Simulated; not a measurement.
# Geometry relaxation, with input and output: CH₅AlF₃N (part 1 of 2)

- system: CH₅AlF₃N
- method: RKS PBE0-D4/def2-SVP

The input holds or restrains some coordinates. Figures and captions count atoms from 1; the log counts them from 0 in places.

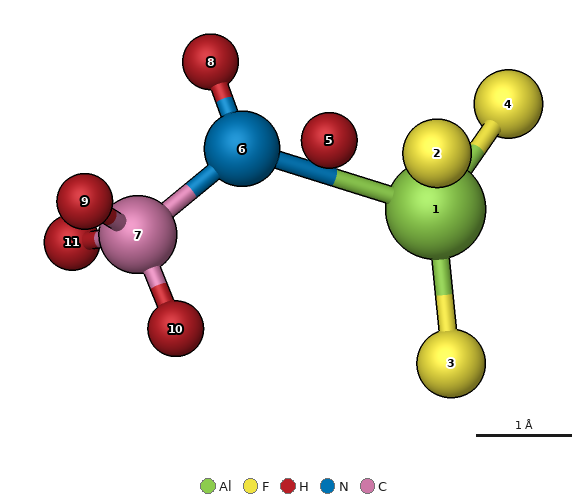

**Figure 1.** The input geometry (ball-and-stick view, seen at a tilt; atoms are numbered from 1 in the order of the input). Sticks mark near contacts. Bond lengths as drawn: Al–F 1.64 Å, Al–N 2.24 Å, C–H 1.09 to 1.10 Å, C–N 1.45 Å and H–N 1.01 Å.

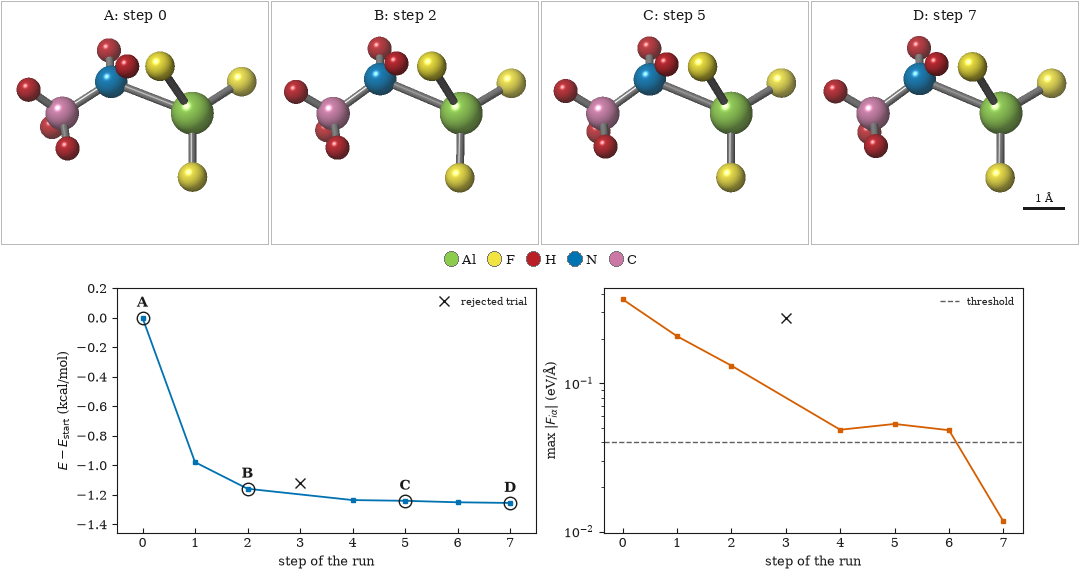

**Figure 2.** Frames of the restrained relaxation (ball-and-stick view, seen at a tilt) above the curves, on which the letters mark them (the first geometry is step 0 here and step 1 in the log).

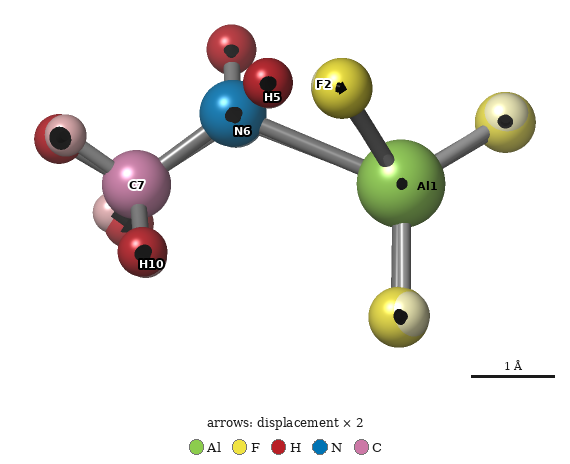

**Figure 3.** Start (faint) and end (solid) with the displacements as black arrows, magnified 2 times (ball-and-stick view, seen at a tilt). The two geometries are laid on each other by the best rigid fit. The largest move after the best rigid fit is that of H11, 0.22 Å. Largest moves by element: H 0.22 Å, N 0.12 Å, F 0.10 Å, Al 0.06 Å, C 0.02 Å. Among the contacts that change: Al1–F3 1.638 → 1.650 Å, C7–H10 1.089 → 1.100 Å, C7–H9 1.095 → 1.103 Å, N6–H8 1.011 → 1.018 Å. Among the angles that change: Al1–N6–C7 124.9° → 120.9°, Al1–N6–H8 118.4° → 115.1°, F4–Al1–N6 113.7° → 115.8°. The energy falls by 1.25 kcal/mol in 7 geometry steps. Largest force component: 0.37 eV/Å at the start, 0.012 eV/Å at the end. The line search rejected the trial step at point 3 (counted from 0) and went back. (Atoms are counted from 1 in the order of the input.)

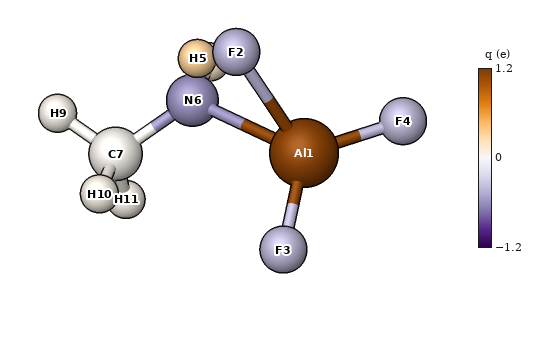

**Figure 4.** Mulliken charges, as the colour of each atom (ball-and-stick view, seen at a tilt; atoms are numbered from 1 in the order of the input). By element: Al +1.12, F −0.42 to −0.40, H +0.05 to +0.31, N −0.58 and C +0.04 e.

The input and output of the run follow.

## The input
```yaml
crystal:
  periodic: [false, false, false]
  atoms:
    - {symbol: Al, position_ang: [-0.846100, -1.518000, 0.395900]}
    - {symbol: F, position_ang: [-2.157200, 0.019600, -0.212300]}
    - {symbol: F, position_ang: [-0.402200, -2.457500, -0.870300]}
    - {symbol: F, position_ang: [-1.260600, -2.076200, 1.877300]}
    - {symbol: H, position_ang: [-1.099000, 0.545500, 0.042600]}
    - {symbol: N, position_ang: [0.176300, 0.470500, 0.437600]}
    - {symbol: C, position_ang: [1.133800, 0.933500, -0.551700]}
    - {symbol: H, position_ang: [0.311400, 0.924000, 1.331400]}
    - {symbol: H, position_ang: [0.978200, 1.995100, -0.771500]}
    - {symbol: H, position_ang: [1.002700, 0.365600, -1.472000]}
    - {symbol: H, position_ang: [2.162700, 0.797900, -0.206900]}
basis:
  gaussian: {orbitals: def2-SVP}
hamiltonian: {xc: pbe0, dispersion: d4}
relax: {f_tol: 0.04, max_steps: 150, escape_saddle: false, constraints: [{distance: [0, 5]}, {distance: [1, 4]}, {distance: [0, 1]}, {distance: [4, 5]}]}
```

Launch command:
```bash
dft run in.yaml --threads 8 --pin off --events-out ev --progress --plain --max-ram 19148MiB
```

## What the program printed
```
Functional definition: PBE0
  name "PBE0"
  cite "Adamo & Barone, J. Chem. Phys. 110, 6158 (1999) doi:10.1063/1.478522"
  cite "Perdew, Burke & Ernzerhof, Phys. Rev. Lett. 77, 3865 (1996) doi:10.1103/PhysRevLett.77.3865"
  parent pbe
  parameter a = 0.25
  parameter kappa = 0.804
  parameter beta = 0.06672455060314922
  exchange = (1 - a)*pbe_x(kappa = kappa, mu = beta*pi^2/3) + a*exact_x
  correlation = pbe_c(beta = beta)
1182 factors; integrals over basis functions are off by at most 3.6e-4 eV
mean field evaluation 1: about -17328.6332 eV, gradient 6.7e1 eV
mean field evaluation 2: about -17321.0702 eV, gradient 9.4e1 eV
mean field evaluation 4: about -17336.8333 eV, gradient 3.2e0 eV
mean field evaluation 8: about -17336.8790 eV, gradient 4.9e-2 eV
mean field -17336.87901941 eV, -637.1185526046 hartree, gradient 2.2e-5 eV, S^2 0.000000; 0 other end points of the search recorded, 0 dependent functions left out
the calculation of the forces begins
reference -17336.87905314 eV, -637.1185538442 hartree; 29, 29 occupied and 84, 84 virtual orbitals, 1182 factors
relax step   1: F+E_penalty+E_count = -17337.03445443 eV  Δ(F+E_penalty+E_count) = +0.000e0 eV  max|allowed force component| = 3.685e-1 eV/Å  Δτ_max = 0.0000 Å  (26 SCF iters, accepted)
  distance Al 0 - N 5 held at 2.236330 Å   reaction = +2.6778e0 eV/Å
  distance F 1 - H 4 held at 1.208856 Å   reaction = -2.8475e-1 eV/Å
  distance Al 0 - F 1 held at 2.110238 Å   reaction = +2.3462e0 eV/Å
  distance H 4 - N 5 held at 1.337176 Å   reaction = +1.7211e0 eV/Å
these checks for a lower state are left out or cut short: starts, cluster_reference, orbital_swaps, neighbouring_geometries, increment
1182 factors; integrals over basis functions are off by at most 3.4e-4 eV
mean field evaluation 16: about -17336.8275 eV, gradient 4.4e0 eV
mean field -17336.92129362 eV, -637.1201061530 hartree, gradient 1.6e-5 eV, S^2 0.000000; 0 other end points of the search recorded, 0 dependent functions left out
the calculation of the forces begins
reference -17336.92132733 eV, -637.1201073919 hartree; 29, 29 occupied and 84, 84 virtual orbitals, 1182 factors
relax step   2: F+E_penalty+E_count = -17337.07686827 eV  Δ(F+E_penalty+E_count) = -4.241e-2 eV  max|allowed force component| = 2.076e-1 eV/Å  Δτ_max = 0.0782 Å  (28 SCF iters, accepted)
  distance Al 0 - N 5 held at 2.236330 Å   reaction = +2.5377e0 eV/Å
  distance F 1 - H 4 held at 1.208856 Å   reaction = -3.1608e-1 eV/Å
  distance Al 0 - F 1 held at 2.110238 Å   reaction = +2.2931e0 eV/Å
  distance H 4 - N 5 held at 1.337176 Å   reaction = +1.5706e0 eV/Å
these checks for a lower state are left out or cut short: starts, cluster_reference, orbital_swaps, neighbouring_geometries, increment
1182 factors; integrals over basis functions are off by at most 3.4e-4 eV
mean field -17336.92876722 eV, -637.1203808031 hartree, gradient 1.6e-5 eV, S^2 0.000000; 0 other end points of the search recorded, 0 dependent functions left out
the calculation of the forces begins
reference -17336.92880082 eV, -637.1203820376 hartree; 29, 29 occupied and 84, 84 virtual orbitals, 1182 factors
relax step   3: F+E_penalty+E_count = -17337.08467753 eV  Δ(F+E_penalty+E_count) = -7.809e-3 eV  max|allowed force component| = 1.314e-1 eV/Å  Δτ_max = 0.0737 Å  (29 SCF iters, accepted)
  distance Al 0 - N 5 held at 2.236330 Å   reaction = +2.5124e0 eV/Å
  distance F 1 - H 4 held at 1.208856 Å   reaction = -3.3266e-1 eV/Å
  distance Al 0 - F 1 held at 2.110238 Å   reaction = +2.2221e0 eV/Å
  distance H 4 - N 5 held at 1.337176 Å   reaction = +1.5072e0 eV/Å
these checks for a lower state are left out or cut short: starts, cluster_reference, orbital_swaps, neighbouring_geometries, increment
1182 factors; integrals over basis functions are off by at most 3.4e-4 eV
mean field evaluation 32: about -17336.9272 eV, gradient 1.5e-1 eV
mean field -17336.92723896 eV, -637.1203246405 hartree, gradient 1.7e-5 eV, S^2 0.000000; 0 other end points of the search recorded, 0 dependent functions left out
the calculation of the forces begins
reference -17336.92727249 eV, -637.1203258725 hartree; 29, 29 occupied and 84, 84 virtual orbitals, 1182 factors
relax step   4: F+E_penalty+E_count = -17337.08312748 eV  Δ(F+E_penalty+E_count) = +1.550e-3 eV  max|allowed force component| = 2.758e-1 eV/Å  Δτ_max = 0.0796 Å  (28 SCF iters, rejected (line search))
  distance Al 0 - N 5 held at 2.236330 Å   reaction = +2.5058e0 eV/Å
  distance F 1 - H 4 held at 1.208856 Å   reaction = -2.0285e-1 eV/Å
  distance Al 0 - F 1 held at 2.110238 Å   reaction = +2.2061e0 eV/Å
  distance H 4 - N 5 held at 1.337176 Å   reaction = +1.7366e0 eV/Å
these checks for a lower state are left out or cut short: starts, cluster_reference, orbital_swaps, neighbouring_geometries, increment
1182 factors; integrals over basis functions are off by at most 3.4e-4 eV
mean field -17336.93213648 eV, -637.1205046210 hartree, gradient 1.6e-5 eV, S^2 0.000000; 0 other end points of the search recorded, 0 dependent functions left out
the calculation of the forces begins
reference -17336.93217004 eV, -637.1205058543 hartree; 29, 29 occupied and 84, 84 virtual orbitals, 1182 factors
relax step   5: F+E_penalty+E_count = -17337.08800439 eV  Δ(F+E_penalty+E_count) = -3.327e-3 eV  max|allowed force component| = 4.856e-2 eV/Å  Δτ_max = 0.0390 Å  (28 SCF iters, accepted)
  distance Al 0 - N 5 held at 2.236330 Å   reaction = +2.5173e0 eV/Å
  distance F 1 - H 4 held at 1.208856 Å   reaction = -2.6410e-1 eV/Å
  distance Al 0 - F 1 held at 2.110238 Å   reaction = +2.2118e0 eV/Å
  distance H 4 - N 5 held at 1.337176 Å   reaction = +1.5608e0 eV/Å
these checks for a lower state are left out or cut short: starts, cluster_reference, orbital_swaps, neighbouring_geometries, increment
1182 factors; integrals over basis functions are off by at most 3.4e-4 eV
mean field -17336.93268333 eV, -637.1205247172 hartree, gradient 1.6e-5 eV, S^2 0.000000; 0 other end points of the search recorded, 0 dependent functions left out
the calculation of the forces begins
reference -17336.93271694 eV, -637.1205259523 hartree; 29, 29 occupied and 84, 84 virtual orbitals, 1182 factors
relax step   6: F+E_penalty+E_count = -17337.08822084 eV  Δ(F+E_penalty+E_count) = -2.164e-4 eV  max|allowed force component| = 5.314e-2 eV/Å  Δτ_max = 0.0353 Å  (29 SCF iters, accepted)
  distance Al 0 - N 5 held at 2.236330 Å   reaction = +2.5282e0 eV/Å
  distance F 1 - H 4 held at 1.208856 Å   reaction = -2.6427e-1 eV/Å
  distance Al 0 - F 1 held at 2.110238 Å   reaction = +2.2089e0 eV/Å
  distance H 4 - N 5 held at 1.337176 Å   reaction = +1.5664e0 eV/Å
these checks for a lower state are left out or cut short: starts, cluster_reference, orbital_swaps, neighbouring_geometries, increment
1182 factors; integrals over basis functions are off by at most 3.4e-4 eV
mean field -17336.93287757 eV, -637.1205318554 hartree, gradient 1.7e-5 eV, S^2 0.000000; 0 other end points of the search recorded, 0 dependent functions left out
the calculation of the forces begins
reference -17336.93291113 eV, -637.1205330888 hartree; 29, 29 occupied and 84, 84 virtual orbitals, 1182 factors
```

The PBE0-D4/def2-SVP run behind this (11 atoms in its input) took 8.5 s (wall time) on 8 threads of Arm Neoverse V2. The host was shared, so the time is rough. The program was a development build.
